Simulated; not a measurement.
# Single-point calculation of HfBe$_{5}$

HfBe$_{5}$ (6 atoms in the cell), computed with DFT PBE, scalar-relativistic, plane waves, PAW, no spin polarisation.

The structure derives from a Materials Project entry. Figures and captions count atoms from 1; the log counts them from 0 in places.

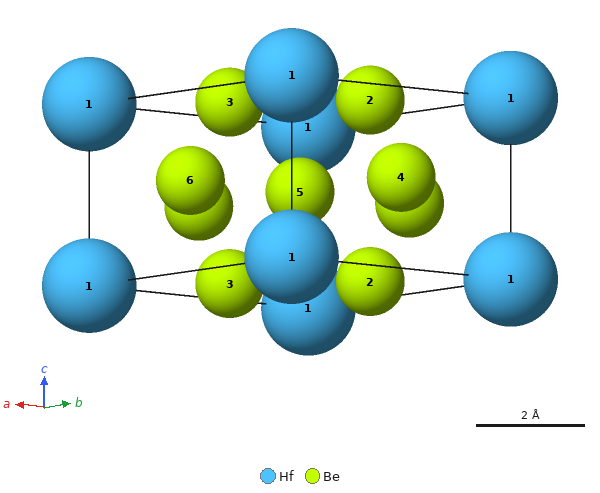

Figure 1. The structure as given in the input (spheres-only view of the cell of the calculation, seen at an oblique angle; atoms are numbered from 1 in the order of the input). An atom can appear more than once, as a periodic image.

Summary:

- outcome: converged
- space group (tolerance 0.01 Å): P6/mmm (191)
- electrons treated: 36
- free energy: −16186.5391 eV
- Fermi energy: 11.877 eV
- gap on the k-point mesh: none (metallic)
- largest force (length of the vector): under 0.001 eV/Å
- hardware: 2 threads of Intel Xeon @ 2.50GHz (Skylake/Cascade Lake), 189 GiB of memory available, shared host
- wall time: 5.5 s (CPU time 9.8 s)
- peak memory: 0.41 GiB

Remarks:

Spin–orbit coupling is left out, which matters for Hf.

Input file:
```yaml
crystal:
  lattice:
    - [4.5194023444, 0.0, 0.0]
    - [-2.2597011722, 3.9139172402, 0.0]
    - [0.0, 0.0, 3.43969043]
  atoms:
    - { symbol: Hf, position: [0.0, 0.0, 0.0] }
    - { symbol: Be, position: [0.33333333, 0.66666667, 0.0] }
    - { symbol: Be, position: [0.66666667, 0.33333333, 0.0] }
    - { symbol: Be, position: [0.5, 0.0, 0.5] }
    - { symbol: Be, position: [0.5, 0.5, 0.5] }
    - { symbol: Be, position: [0.0, 0.5, 0.5] }
basis:
  ecutwfc: 420
  fft_grid_basis: typed
kpoints:
  mp_grid: { grid: [9, 9, 10] }
hamiltonian:
  xc: pbe
  pseudopotentials: { kind: paw }
scf:
  occupations: { method: gaussian, width: 0.05 }
  n_extra_bands: 6
output:
  forces: true
  stress: false
  eigenvalues: true
  bader: false
  write_density: false
  volumetric_format: npy
  band_densities:
    - { e_range: [-0.25, 0.25] }
    - { e_range: [-1.2, 0.0] }
    - { e_range: [0.0, 1.2] }
    - { e_range: [-9.54, -6.35] }
    - { e_range: [-6.35, -3.17] }
    - { e_range: [-11.55, -11.45] }
  dos:
    e_range: [-30, 8]
    de: 0.02
    method: { smearing: { sigma: 0.03, scheme: gaussian } }
    projected: { site_lists: { Be: [Be], Hf: [Hf] } }
checkpoint:
  read: start.run
  write: ck
  compress: false
  write_wavefunctions: false
  write_every: 100000
```

Launch command:
```bash
dft run input.yaml --threads 2 --pin off --max-ram 4096MiB --backend cpu --events-out ev --progress --plain --runs-dir out
```

Output:
```
scf.n_extra_bands = 6 over 18 filled bands (N_el = 36.0): the run solves 24 bands
Engine: dft, x86_64-unknown-linux-gnu
Pseudopotentials: kind: paw
Pseudopotential: Hf, paw, valence charge 26, recommended cutoff 420 eV (normal), Hf.paw
Pseudopotential: Be, paw, valence charge 2, recommended cutoff 420 eV (normal), Be.paw
Functional definition: PBE
  parameter kappa = 0.804
  parameter beta = 0.06672455060314922
  exchange = pbe_x(kappa = kappa, mu = beta*pi^2/3)
  correlation = pbe_c(beta = beta)
Crystal: 6 atoms, lattice volume = 60.843 Å³
Basis set: ecut = 420 eV, 1217 PW (Γ), exchange–correlation on 64×64×48 points (8 copies of the dense FFT grid, shifted against one another)
Bands: 24, of which v1, the nominal top of the filled ones, is band 18 counted from 1 (17 counted from 0)
Symmetry: 24 space group operations
Space group: P6/mmm (ITA 191), of the structure as read, at distance tolerance 3.9e-5 Å
k-points: 72 of 810
Non-local potential: Hf, projectors of the file, l = 0: 3, l = 1: 2, l = 2: 2, l = 3: 3
Non-local potential: Be, projectors of the file, l = 0: 2, l = 1: 2, l = 2: 1
PAW form: soft (Blöchl's): semilocal exchange-correlation on the pseudo side does not see the compensation charge
PAW one-centre angular grid: Hf, 590 points (default); XC on 64 Gauss nodes
PAW one-centre angular grid: Be, 110 points (default); XC on 64 Gauss nodes
Initial density: read from a saved state, or passed on in memory by an earlier SCF of this step, an earlier step, the calling program or the single point that the run made first
Stability of the state it starts from, as read at its close in the unpolarized treatment: not read negative (Ritz values of 1 − χ₀K, real part plus size of imaginary part, from 1.0 to 1.2, by its mixing steps under the symmetry group of the SCF that read it)
Initial wavefunctions: pseudopotential atomic-orbital guess
Functional: x = pbe(κ = 0.804, μ = 0.2195149727645171), c = pbe(β = 0.06672455060314922)
iter 1 solved again at ethr=6.99e-8 eV; its pass at ethr=3.10e-3 eV (dr2=2.52e-5 eV) is discarded
SCF iter   1: F=—  HF=-16186.539144 eV  |F-HF|=—  |Δ(HF+E_count)|=         —  Δρ=9.14e-6  dr2=5.00e-8  ethr=6.99e-8  ⟨swp⟩=2.7  Hψ=11614  notcnv=0
preconditioner: auto → Kerker (q_TF=auto, 2.500 Å⁻¹)  [metal: Δε(μ)=0.033 eV  Ē_g=11.259 eV  σ=0.050 eV  W_gap=0.35  n_scr=20 (ndim 8)  ℏωp=25.2 eV  f_vac=0.000  D(μ)=1.94/eV (n_scr^D=8)]
SCF iter   2: F=-16186.539144 eV  HF=-16186.539144 eV  |F-HF|=8.87e-9  |Δ(HF+E_count)|=   2.84e-8  Δρ=7.02e-6  dr2=2.60e-8  ethr=1.39e-10  ⟨swp⟩=5.7  Hψ=7229  notcnv=0
SCF 1 converged in 2 iterations: F = -16186.539144 eV  dr2 = 2.60e-8
  greatest PAW one-centre occupation: 0.998 electrons in one spin orbital (limit 2), on the Hf atom at site 0 (counted from 0), in its partial waves of l = 0
SCF converged after 2 iterations
Free energy (F): -16186.539144 eV
Harris-Foulkes:  -16186.539144 eV  (|F-HF|=8.87e-9)
Internal energy: -16186.536724 eV  (E = F + TS)
E sigma→0 (E₀):  -16186.537934 eV
Entropy (-TS):   -0.002419 eV (-0.403 meV/atom)
Fermi energy:    11.877301 eV
--- Per-component energies (eV) ---
  E_band       = -87.759692
  E_kinetic    = 527.260338
  E_local      = -6856.433179  (includes V_loc(G=0)·N_el)
  E_nonlocal   = -1221.341763
  E_hartree    = 3208.141570
  E_xc         = -398.778251
  E_vxc        = -370.063836  (∫ρ·V_xc dr)
  E_paw        = -7225.279100  (= ΣΔE_a)
  E_vpaw       = 1416.530331  (= ΣTr[D̂ρ^β])
  E_aug_tail   = -0.000004  (compensation charges beyond the density's cutoff)
  E_ewald      = -4220.106336
  E_smearing   = -0.002419  (= −TS)
  E_closure    = -0.000000  (closes the sum)
  Σ components = -16186.539144   (vs F -16186.539144, Δ=0.00e0)
--- Forces (eV/Å), atoms counted from 1 ---
  atom   1  Hf     0.00000000    -0.00000000     0.00000000
  atom   2  Be     0.00000000     0.00000000     0.00000000
  atom   3  Be     0.00000000    -0.00000000     0.00000000
  atom   4  Be    -0.00000000    -0.00000000     0.00000000
  atom   5  Be     0.00000000    -0.00000000     0.00000000
  atom   6  Be    -0.00000000     0.00000000     0.00000000
  max |Σ_I F_I| component: 6.94e-18 eV/Å
--- Band table (eV; the first three rows and the last of 72) ---
  k-point 0: bands = ["-49.6444", "-18.3838", "-18.3838", "-18.1721", "0.3547", "0.3670", "0.3772", "0.3772", "0.3806", "0.3806", "0.3949", "2.3570", "8.4353", "8.4461", "8.4461", "10.4582", "10.8085", "11.0591", "11.0591", "14.8059", "14.8059", "16.4887", "17.4814", "18.4095"]
  k-point 1: bands = ["-49.6438", "-18.3817", "-18.3817", "-18.1908", "0.3549", "0.3671", "0.3787", "0.3787", "0.3800", "0.3800", "0.3927", "2.4680", "8.4600", "8.4857", "8.4857", "9.5725", "10.9356", "10.9356", "11.5412", "14.9013", "14.9013", "16.9893", "17.1541", "17.9744"]
  k-point 2: bands = ["-49.6422", "-18.3762", "-18.3762", "-18.2395", "0.3556", "0.3673", "0.3786", "0.3786", "0.3828", "0.3828", "0.3870", "2.7942", "8.3727", "8.5269", "8.5941", "8.5941", "10.6357", "10.6357", "12.5331", "15.1580", "15.1580", "16.4625", "17.1232", "17.1232"]
  k-point 71: bands = ["-49.6378", "-18.3751", "-18.3751", "-18.3628", "0.3601", "0.3607", "0.3741", "0.3741", "0.3772", "0.3915", "0.3915", "6.2852", "6.2852", "7.3812", "7.3812", "8.2384", "9.6087", "12.4978", "12.4978", "13.3179", "13.3179", "17.2467", "18.4319", "19.6568"]
--- Band densities, each state counted as filled ---
  window                                       electrons  max residual (eV)  cut levels
  e_range: [-0.25, 0.25]                        0.597531             2.7e-4           0
  e_range: [-1.2, 0]                            2.135802             2.3e-6           0
  e_range: [0, 1.2]                             1.758025             3.9e-4           0
  e_range: [-9.54, -6.35]                       2.298765             1.9e-6           0
  e_range: [-6.35, -3.17]                       4.427160             2.2e-6           0
  e_range: [-11.55, -11.45]                    14.000000             2.3e-6           0
```

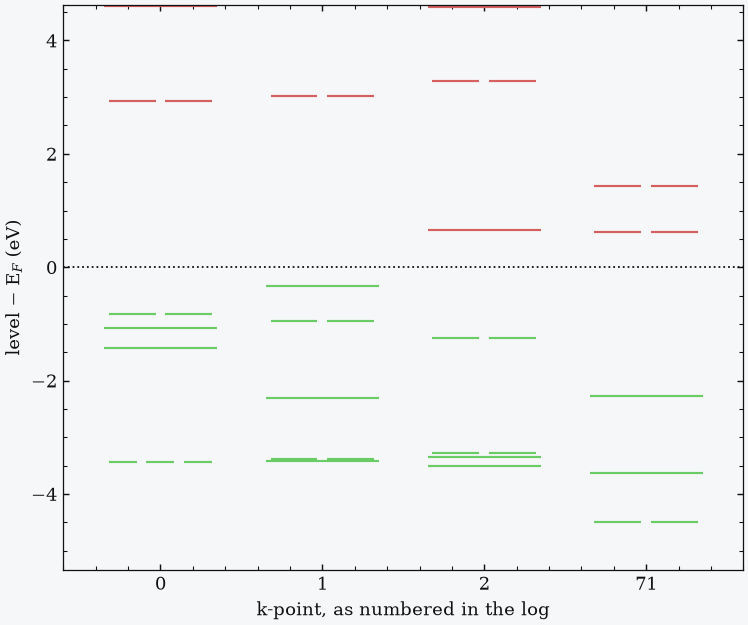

Figure 2. Kohn–Sham levels near the Fermi level (dotted) at the few k-points that the log prints; levels within 0.02 eV of each other stand side by side. The system is metallic on the full mesh.
